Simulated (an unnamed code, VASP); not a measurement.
**Cross-check of CaO between VASP and the unnamed code**

Wanted: the spread between two codes on one cell, functional and k mesh.

Calculated with the unnamed code; plane waves, with VASP 6.6.1 beside it; relaxation of cell and atoms at r2SCAN.

### Step 1. Starting point

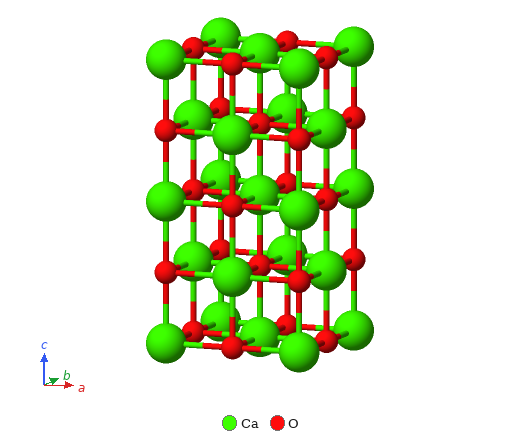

Start, viewed slightly off an axis; calcium green, oxygen red. 1×1×2 cells are drawn. This picture shows the conventional cell, with its axes. Some periodic images of atoms are drawn too.

### Step 2. VASP: relaxation of cell and atoms, r2SCAN

The relaxed volume is the usual yardstick between codes: its relative difference is about their pressure difference at one cell divided by the bulk modulus.

Lines of VASP's logs that name or quote its potential files are left out.

INCAR reads:

```
SYSTEM = CaO
PREC = Accurate
ENCUT = 560
EDIFF = 1E-07
NELM = 100
ISMEAR = 0
SIGMA = 0.03
LREAL = .FALSE.
ALGO = Normal
METAGGA = R2SCAN
LASPH = .TRUE.
NBANDS = 14
LORBIT = 11
LWAVE = .FALSE.
LCHARG = .FALSE.
KPAR = 4
IBRION = 2
NSW = 50
ISIF = 3
EDIFFG = -0.002
```

POSCAR reads:

```
CaO
1.0
    0.0000000000      2.4043337373      2.4043337373
    2.4043337373      0.0000000000      2.4043337373
    2.4043337373      2.4043337373      0.0000000000
Ca O
1 1
Direct
    0.0000000000      0.0000000000      0.0000000000
    0.5000000000      0.5000000000      0.5000000000
```

KPOINTS reads:

```
Automatic mesh
0
Gamma
8 8 8
0 0 0
```

The projector-augmented-wave data sets are Ca_sv and O (PBE family, release 64).

Command:

```
$ mpirun -np 4 vasp_std
```

Numbers of over 12 decimals in the logs are rounded to 6 here.

Output:

```text
[banner, memory and clock lines left out]
running    4 mpi-ranks, on    1 nodes
 distrk:  each k-point on    1 cores,    4 groups
 distr:  one band on    1 cores,    1 groups

 POSCAR found type information on POSCAR CaO
 POSCAR found :  2 types and       2 ions
|                                                                             |
|               ----> ADVICE to this user running VASP <----                  |
|                                                                             |
|     You enforced a specific xc type in the INCAR file but a different       |
|     [... a line on the potential file left out ...]
|     I HOPE YOU KNOW WHAT YOU ARE DOING!                                     |
|                                                                             |

 LDA part: xc-table for (None), standard interpolation
 POSCAR, INCAR and KPOINTS ok, starting setup
 FFT: planning ... GRIDC
 FFT: planning ... GRID_SOFT
 FFT: planning ... GRID
 WAVECAR not read
 entering main loop
       N       E                     dE             d eps       ncg     rms          rms(c)
DAV:   1     0.125247742325E+03    0.12525E+03   -0.90504E+03   812   0.126E+03
DAV:   2    -0.188812205569E+02   -0.14413E+03   -0.13525E+03  1006   0.322E+02
DAV:   3    -0.250462967494E+02   -0.61651E+01   -0.61137E+01   950   0.682E+01
DAV:   4    -0.252734669373E+02   -0.22717E+00   -0.22684E+00  1212   0.112E+01
DAV:   5    -0.252760501057E+02   -0.25832E-02   -0.25830E-02   956   0.112E+00    0.768E+00
DAV:   6    -0.193161994450E+02    0.59599E+01   -0.37586E+00  1034   0.248E+01    0.262E+00
DAV:   7    -0.194529576568E+02   -0.13676E+00   -0.56540E-01   812   0.561E+00    0.198E+00
DAV:   8    -0.194949571056E+02   -0.41999E-01   -0.23418E-01   818   0.514E+00    0.144E+00
DAV:   9    -0.194559433067E+02    0.39014E-01   -0.10876E-01   898   0.325E+00    0.124E-01
DAV:  10    -0.194555422066E+02    0.40110E-03   -0.54650E-03   882   0.710E-01    0.790E-02
DAV:  11    -0.194557465785E+02   -0.20437E-03   -0.93904E-04   866   0.263E-01    0.559E-02
DAV:  12    -0.194556636269E+02    0.82952E-04   -0.25977E-04   950   0.142E-01    0.112E-02
DAV:  13    -0.194556669803E+02   -0.33534E-05   -0.16620E-05   938   0.427E-02    0.897E-03
DAV:  14    -0.194556668839E+02    0.96383E-07   -0.47402E-07  1070   0.645E-03
   1 F= -.19455667E+02 E0= -.19455667E+02  d E =-.194557E+02
[...]
2 F= -.19455650E+02 E0= -.19455650E+02  d E =0.166488E-04
[...]
3 F= -.19455664E+02 E0= -.19455664E+02  d E =0.261997E-05
[...]
4 F= -.19455666E+02 E0= -.19455666E+02  d E =0.662144E-06
 curvature:  -0.14 expect dE=-0.486E-06 dE for cont linesearch -0.486E-06
 ZBRENT: bisectioning
 opt :   0.1429  next Energy=   -19.455667 (dE=-0.251E-06)
 bond charge predicted
       N       E                     dE             d eps       ncg     rms          rms(c)
DAV:   1    -0.194556700787E+02   -0.38480E-05   -0.80870E-05   836   0.991E-02    0.120E-02
DAV:   2    -0.194556671853E+02    0.28934E-05   -0.81694E-06   980   0.264E-02    0.438E-03
DAV:   3    -0.194556669534E+02    0.23195E-06   -0.83853E-07  1430   0.116E-02    0.160E-03
DAV:   4    -0.194556667177E+02    0.23563E-06   -0.36671E-07  1264   0.557E-03    0.606E-04
DAV:   5    -0.194556666381E+02    0.79592E-07   -0.40299E-09   436   0.732E-04
   5 F= -.19455667E+02 E0= -.19455667E+02  d E =0.245770E-06
 curvature:  -0.27 expect dE=-0.222E-06 dE for cont linesearch -0.222E-06
 trial: gam= 0.00000 g(F)=  0.838E-60 g(S)=  0.826E-06 ort =-0.399E-05 (trialstep = 0.829E+00)
 search vector abs. value=  0.826E-06
 reached required accuracy - stopping structural energy minimisation
```

Hardware: 4 MPI ranks of Intel Xeon 6975P-C (Granite Rapids), shared host.

From OUTCAR (step 2):

```text
ion  position               nearest neighbor table
   1  0.000  0.000  0.000-   2 2.40   2 2.40   2 2.40   2 2.40   2 2.40   2 2.40
   2  0.500  0.500  0.500-   1 2.40   1 2.40   1 2.40   1 2.40   1 2.40   1 2.40

  LATTYP: Found a face centered cubic cell.
 ALAT       =     4.8086674746

 Subroutine GETGRP returns: Found 48 space group operations
 (whereof 48 operations were pure point group operations)

The static configuration has the point symmetry O_h .

 Found     29 irreducible k-points:

   k-points           NKPTS =     29   k-points in BZ     NKDIM =     29   number of bands    NBANDS=     14

   dimension x,y,z NGX =    28 NGY =   28 NGZ =   28
   dimension x,y,z NGXF=    56 NGYF=   56 NGZF=   56

   ENCUT  =  560.0 eV  41.16 Ry    6.42 a.u.   6.56  6.56  6.56*2*pi/ulx,y,z

   NELECT =      16.0000    total number of electrons

 k-points in reciprocal lattice and weights: Automatic mesh
   0.00000000  0.00000000  0.00000000       0.002
   0.12500000  0.00000000  0.00000000       0.016
   0.25000000  0.00000000  0.00000000       0.016
   0.37500000  0.00000000  0.00000000       0.016
   0.50000000  0.00000000  0.00000000       0.008
   0.12500000  0.12500000  0.00000000       0.012
   0.25000000  0.12500000  0.00000000       0.047
   0.37500000  0.12500000  0.00000000       0.047
   0.50000000  0.12500000  0.00000000       0.047
[...]
-0.37500000  0.50000000  0.12500000       0.023
  -0.25000000  0.50000000  0.25000000       0.012

 average (electrostatic) potential at core
       1 -47.8868       2 -73.8361

 E-fermi :   2.2713

 k-point     1 :       0.0000    0.0000    0.0000
  band No.  band energies     occupation
    ...
      4     -16.9465      2.00000
      5     -14.4646      2.00000
      6       2.0075      2.00000
      7       2.0075      2.00000
      8       2.0075      2.00000
      9       7.4248      0.00000
     10       8.8578      0.00000
     11       8.8578      0.00000
     12       8.8578      0.00000
     13      10.4511      0.00000
    ...

 k-point     2 :       0.1250    0.0000    0.0000
  band No.  band energies     occupation
    ...
      4     -16.9540      2.00000
      5     -14.2169      2.00000
      6       1.4941      2.00000
      7       1.8008      2.00000
      8       1.8008      2.00000
      9       8.1047      0.00000
     10       8.8127      0.00000
     11       9.1282      0.00000
     12       9.1283      0.00000
     13      10.8232      0.00000
    ...

 k-point     3 :       0.2500    0.0000    0.0000
  band No.  band energies     occupation
    ...
      4     -16.9718      2.00000
      5     -13.7352      2.00000
      6       0.5083      2.00000
      7       1.3541      2.00000
      8       1.3541      2.00000
      9       8.8832      0.00000
     10       9.5803      0.00000
     11       9.8391      0.00000
     12       9.8391      0.00000
     13      11.7234      0.00000
    ...

  Total        0.0033776      0.0033776      0.0033776      0.0000000      0.0000000     -0.0000000
  in kB        0.1947026      0.1947026      0.1947026      0.0000000      0.0000000     -0.0000000
  external PRESSURE =       0.1947026 kB  Pullay stress =       0.0000000 kB

  energy-cutoff  :      560.00
  volume of cell :       27.79
      direct lattice vectors                 reciprocal lattice vectors
    -0.000000000  2.404198373  2.404198373    -0.207969528  0.207969528  0.207969528
     2.404198373 -0.000000000  2.404198373     0.207969528 -0.207969528  0.207969528
     2.404198373  2.404198373  0.000000000     0.207969528  0.207969528 -0.207969528

 POSITION                                       TOTAL-FORCE (eV/Angst)
 -----------------------------------------------------------------------------------
      0.00000      0.00000      0.00000         0.000000     -0.000000      0.000000
      2.40420      2.40420      2.40420        -0.000000      0.000000     -0.000000
 -----------------------------------------------------------------------------------
    total drift:                                0.000000      0.000000      0.000000

  FREE ENERGIE OF THE ION-ELECTRON SYSTEM (eV)
  ---------------------------------------------------
  free  energy   TOTEN  =       -19.4556666381 eV

  energy  without entropy=      -19.4556666381  energy(sigma->0) =      -19.45566664

 reached required accuracy - stopping structural energy minimisation

 total charge
# of ion       s       p       d       tot
------------------------------------------
    1        2.037   5.883   0.279   8.199
    2        1.551   3.481   0.000   5.031
--------------------------------------------------
tot          3.587   9.363   0.279  13.230

[... 3 further parts left out ...]
```

CONTCAR:

```
CaO
   1.00000000000000
    -0.0000000000000000    2.4041983727611034    2.4041983727611034
     2.4041983727611034   -0.0000000000000000    2.4041983727611034
     2.4041983727611034    2.4041983727611034    0.0000000000000000
  Ca              O
     1     1
Direct
     0.0000000000000000    0.0000000000000000    0.0000000000000000
     0.5000000000000000    0.5000000000000000    0.5000000000000000
```

### Step 3. The unnamed code: relaxation of cell and atoms, r2SCAN

The unnamed code runs on its default PAW (the set named soft_2) files.

The same cell, functional, mesh and smearing now go to the unnamed code, which takes its cutoff from its data sets.

input.yaml reads:

```yaml
crystal:
  lattice:
    - [0.0, 2.4043337373, 2.4043337373]
    - [2.4043337373, 0.0, 2.4043337373]
    - [2.4043337373, 2.4043337373, 0.0]
  atoms:
    - { symbol: Ca, position: [0.0, 0.0, 0.0] }
    - { symbol: O, position: [0.5, 0.5, 0.5] }
hamiltonian:
  xc: r2scan
  pseudopotentials: { kind: paw }
kpoints:
  mp_grid: { grid: [8, 8, 8] }
scf:
  occupations: { method: gaussian, width: 0.03 }
relax:
  f_tol: 0.01
  max_steps: 60
  cell: { stress_tol: 0.05 }
output:
  forces: true
  stress: true
```

Command:

```
$ dft run input.yaml --threads 4 --pin off --max-ram 9216MiB --backend cpu --events-out ev --progress --plain --runs-dir out
```

Output:

```text
Engine: dft, aarch64-unknown-linux-gnu
Pseudopotentials: kind: paw
Pseudopotential: Ca, paw, valence charge 10, recommended cutoff 500 eV (meta_gga), Ca.paw
Pseudopotential: O, paw, valence charge 6, recommended cutoff 500 eV (meta_gga), O.paw
Functional definition: r2SCAN
  parameter k0 = 0.174
  parameter k1 = 0.065
  parameter a1 = 4.9479
  exchange = r2scan_x(k0 = k0, k1 = k1, a1 = a1)
  correlation = r2scan_c
Crystal: 2 atoms, lattice volume = 27.798 Å³
Basis set: ecut = 500 eV, 725 PW (Γ), exchange–correlation on 100×100×100 points (64 copies of the dense FFT grid, shifted against one another)
Bands: 12, of which v1, the nominal top of the filled ones, is band 8 counted from 1 (7 counted from 0)
Symmetry: 48 space group operations
Space group: Fm-3m (ITA 225), of the structure as read, at distance tolerance 3.0e-5 Å
k-points: 29 of 512
Non-local potential: Ca, projectors of the file, l = 0: 3, l = 1: 2, l = 2: 2
Non-local potential: O, projectors of the file, l = 0: 2, l = 1: 2, l = 2: 1
PAW form: soft (Blöchl's): semilocal exchange-correlation on the pseudo side does not see the compensation charge
PAW frozen core: Ca, regenerated for the run's functional (the file was generated under x = pbe(κ = 0.804, μ = 0.219515), c = pbe(β = 0.066725))
PAW frozen core: O, regenerated for the run's functional (the file was generated under x = pbe(κ = 0.804, μ = 0.219515), c = pbe(β = 0.066725))
PAW one-centre angular grid: Ca, 302 points (default); XC on 160 Gauss nodes
PAW one-centre angular grid: O, 302 points (default); XC on 160 Gauss nodes
Initial density: superposition of atomic densities (neutral atoms: chi_scale 0, normalization atom), corrected by the library's trained network
Initial wavefunctions: pseudopotential atomic-orbital guess
Functional: x = r2scan, c = r2scan; τ floored in thin density (d = 2e-4 eV/Å³)
SCF iter   1: F=—  HF=-2394.020650 eV  |F-HF|=—  |Δ(HF+E_count)|=         —  Δρ=1.10e-2  dr2=4.10e-2  dr2_τ=6.05e-2  ethr=1.77e-3  ⟨swp⟩=7.5  Hψ=2534  notcnv=0
preconditioner: auto → none  [insulator: Δε(μ)=4.462 eV  Ē_g=19.276 eV  σ=0.030 eV  W_gap=1.00  n_scr=8 (ndim 8)  ℏωp=26.4 eV  f_vac=0.000  D(μ)=0.00/eV (n_scr^D=0)  ε∞_Penn≈2.9]
SCF iter   2: F=—  HF=-2394.097592 eV  |F-HF|=—  |Δ(HF+E_count)|=   7.69e-2  Δρ=1.02e-2  dr2=1.71e-2  dr2_τ=3.93e-3  ethr=2.56e-4  ⟨swp⟩=2.2  Hψ=820  notcnv=0
SCF iter   3: F=—  HF=-2394.093660 eV  |F-HF|=—  |Δ(HF+E_count)|=   3.93e-3  Δρ=2.53e-3  dr2=8.80e-4  dr2_τ=8.81e-5  ethr=1.07e-4  ⟨swp⟩=2.0  Hψ=551  notcnv=0
SCF iter   4: F=—  HF=-2394.093535 eV  |F-HF|=—  |Δ(HF+E_count)|=   1.25e-4  Δρ=4.86e-4  dr2=2.05e-5  dr2_τ=7.34e-6  ethr=5.50e-6  ⟨swp⟩=3.0  Hψ=655  notcnv=0
SCF iter   5: F=—  HF=-2394.093542 eV  |F-HF|=—  |Δ(HF+E_count)|=   7.11e-6  Δρ=7.18e-5  dr2=4.29e-7  dr2_τ=1.30e-7  ethr=1.28e-7  ⟨swp⟩=2.1  Hψ=445  notcnv=0
SCF iter   6: F=-2394.093543 eV  HF=-2394.093543 eV  |F-HF|=3.84e-9  |Δ(HF+E_count)|=   4.24e-7  Δρ=8.59e-6  dr2=8.66e-9  dr2_τ=2.04e-9  ethr=6.25e-10  ⟨swp⟩=4.0  Hψ=1162  notcnv=0
SCF 1 converged in 6 iterations: F = -2394.093543 eV  dr2 = 8.66e-9
  greatest PAW one-centre occupation: 0.995 electrons in one spin orbital (limit 2), on the Ca atom at site 0 (counted from 0), in its partial waves of l = 0
relax step   1: F+E_penalty+E_count = -2394.09354285 eV  Δ(F+E_penalty+E_count) = +0.000e0 eV  max|allowed force component| = 1.292e-29 eV/Å  Δτ_max = 0.0000 Å  P = -0.991 GPa  Ω = 27.798 Å³  (6 SCF iters, dr2 threshold 1.00e-7 eV, accepted)
[...]
relax step   2: F+E_penalty+E_count = -2394.09434816 eV  Δ(F+E_penalty+E_count) = -8.053e-4 eV  max|allowed force component| = 6.262e-30 eV/Å  Δτ_max = 0.0000 Å  P = +0.224 GPa  Ω = 27.506 Å³  energy of the carried Pulay correction = +9.538e-5 eV  (5 SCF iters, dr2 threshold 2.00e-7 eV, accepted)
[...]
relax step   3: F+E_penalty+E_count = -2394.09436717 eV  Δ(F+E_penalty+E_count) = -1.901e-5 eV  max|allowed force component| = 5.226e-30 eV/Å  Δτ_max = 0.0000 Å  P = -0.003 GPa  Ω = 27.559 Å³  energy of the carried Pulay correction = +7.791e-5 eV  (4 SCF iters, dr2 threshold 1.25e-7 eV, accepted)
[...]
relax step   4: F+E_penalty+E_count = -2394.09430307 eV  Δ(F+E_penalty+E_count) = +6.410e-5 eV  max|allowed force component| = 4.963e-30 eV/Å  Δτ_max = 0.0000 Å  P = -0.002 GPa  Ω = 27.559 Å³  stress off target by 1.86e-3 GPa  SCF on the basis re-selected at this cell (its energy is not comparable with the rows above)  (5 SCF iters)
basis re-selected at this cell: Δ(F+E_penalty+E_count) = +6.410e-5 eV, ΔP = +0.001 GPa vs the last step (what re-selecting the basis moved, of the pressure what is left beyond the Pulay correction that the steps carried, after the strain that the cell walked since its last selection, with what the two solves' SCF thresholds leave and, on support functions, any second-order correction that the steps lacked; it is no m [...]
SCF converged after 5 iterations
Free energy (F): -2394.094303 eV
Harris-Foulkes:  -2394.094303 eV  (|F-HF|=3.64e-12)
Internal energy: -2394.094303 eV  (E = F + TS)
E sigma→0 (E₀):  -2394.094303 eV
Fermi energy:    9.530210 eV
--- Per-component energies (eV) ---
  E_band       = -112.897810
  E_kinetic    = 457.213745
  E_local      = -887.289602  (includes V_loc(G=0)·N_el)
  E_nonlocal   = 110.435165
  E_hartree    = 294.473001
  E_xc         = -212.388579
  E_vxc        = -302.836835  (∫ρ·V_xc dr)
  E_paw        = -1023.638056  (= ΣΔE_a)
  E_vpaw       = -98.005872  (= ΣTr[D̂ρ^β])
  E_aug_tail   = 0.001010  (compensation charges beyond the density's cutoff)
  E_vtau       = 18.638626  (kinetic-family band-sum trace: ∫τ·v_τ [+ j·A + Jᵃ·Aᵃ] dr)
  E_ewald      = -1132.648381
  E_core_change = -0.252606  (= ΣΔE_core)
  E_smearing   = -0.000000  (= −TS)
  E_closure    = -0.000000  (closes the sum)
  Σ components = -2394.094303   (vs F -2394.094303, Δ=0.00e0)
--- Forces (eV/Å), atoms counted from 1 ---
  atom   1  Ca    -0.00000000     0.00000000     0.00000000
  atom   2  O      0.00000000    -0.00000000     0.00000000
  max |Σ_I F_I| component: 6.90e-30 eV/Å
--- Stress (GPa, compression-positive) ---
       -0.001860      -0.000000      -0.000000
       -0.000000      -0.001860      -0.000000
       -0.000000      -0.000000      -0.001860
  P = ⅓ Tr σ = -0.0019 GPa (-0.019 kbar)
--- Relaxed structure (3 steps of the walk, 3 accepted, 1 SCFs on fresh bases) ---
  F+E_penalty+E_count = -2394.09430307 eV   max|allowed force component| = 4.963e-30 eV/Å   (the final SCF, on the basis selected at the relaxed cell)
  cell:  # Å, volume = 27.5593 Å³
    - [0, 2.397431, 2.397431]
    - [2.397431, 0, 2.397431]
    - [2.397431, 2.397431, 0]
  atoms:
    - { symbol: Ca, position: [0, 0, 0] }
    - { symbol: O, position: [0.5, 0.5, 0.5] }
```

Wall time 2.2 s (4 threads of Arm Neoverse V1, shared host); peak memory 0.35 GiB.

### Step 4. Side by side

Known differences besides the PAW data sets themselves: VASP keeps PBE cores, the unnamed code makes them for the functional; both relaxations stop at a tolerance, which leaves soft axes loose, and VASP keeps its plane-wave basis; the cutoff is 500 eV in the unnamed code and 560 eV in VASP; the unnamed code adds a Pulay correction to the stress that steers its cell, VASP none. Total energies have different zeros and are not compared.

Both answers:

```
                                         quantity  unnamed  VASP  difference
                                      volume (Å³)   27.56  27.79     -0.84 %
edge a after relaxation, in the typed setting (Å)   3.390  3.400     -0.28 %
```

The walks stopped with 0.00 GPa left in the unnamed code and 0.02 GPa in VASP; each walk ends within a tolerance, so the volume difference is uncertain by about these residues over the bulk modulus, most in soft cells.

### Step 5. Outcome

```
difference in volume (relaxation of cell and atoms, r2SCAN) : -0.84 %
```

In words: The difference in volume is -0.84 % (relaxation of cell and atoms, r2SCAN), within the 1.2 % picked in this series as the mark of a large difference, as far as the stopping tolerances let one tell. Differences of this kind measure data sets and numerical settings, not the functional's error against experiment.

[Lines on the potential files, build, host, timing and source positions are cut from VASP's logs without a mark.]

[Logs are printed without paths, hosts, clocks, repeated set-up lines and the standing remarks that a program may print on its own settings, such as how far it seeks lower states.]

[Hosts, paths, dates, database ids (printed as entryN), source tags and the programs' standing remarks are cut or masked in the printed files.]
